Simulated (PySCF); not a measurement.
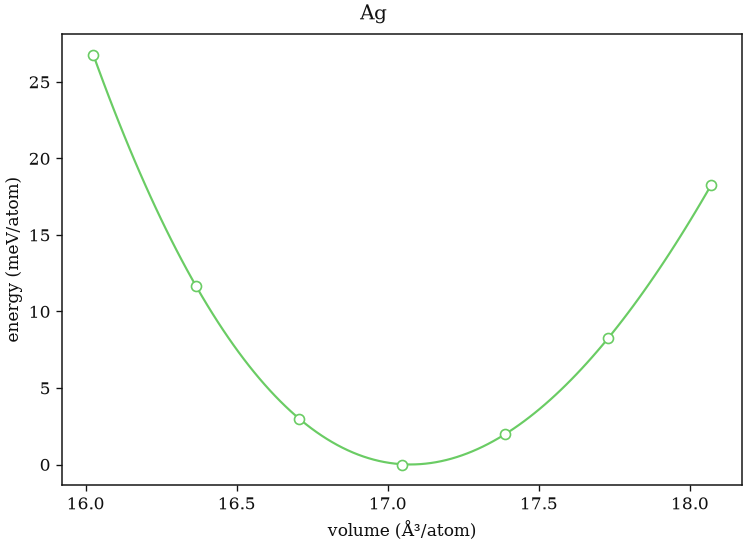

The picture above shows the energy against volume for Ag, space group Fm-3m (No. 225).

Cell as given: a = 2.889 Å, b = 2.889 Å, c = 2.889 Å, α = 60.00°, β = 60.00°, γ = 60.00°; 1 atom.

Calculation (PySCF 2.14.0): periodic DFT in Gaussian orbitals, no spin polarisation; energies at scaled volumes of the given cell, shape and fractions fixed, counted from the fit's minimum, third-order Birch-Murnaghan fit. Level: PBEsol.

- k mesh: 6×6×6
- occupations: Fermi–Dirac
- smearing width: 0.05 eV
- potentials: DZVP MOLOPT SR/GTH PBE
- density cutoff: 77 Ha
- program settings: basis Ag DZVP-MOLOPT-SR-GTH-q11

**Give the fitted equation-of-state parameters.**

A third-order Birch–Murnaghan fit gives V0 = 17.07 Å³/atom, B0 = 115 GPa and B′ = 5.9.

Note: coarse k mesh.

Time and hardware: a run of the PySCF calculation behind this took 5 min of wall time on 4 threads of Arm Neoverse V1. The host was shared, so the time is rough.
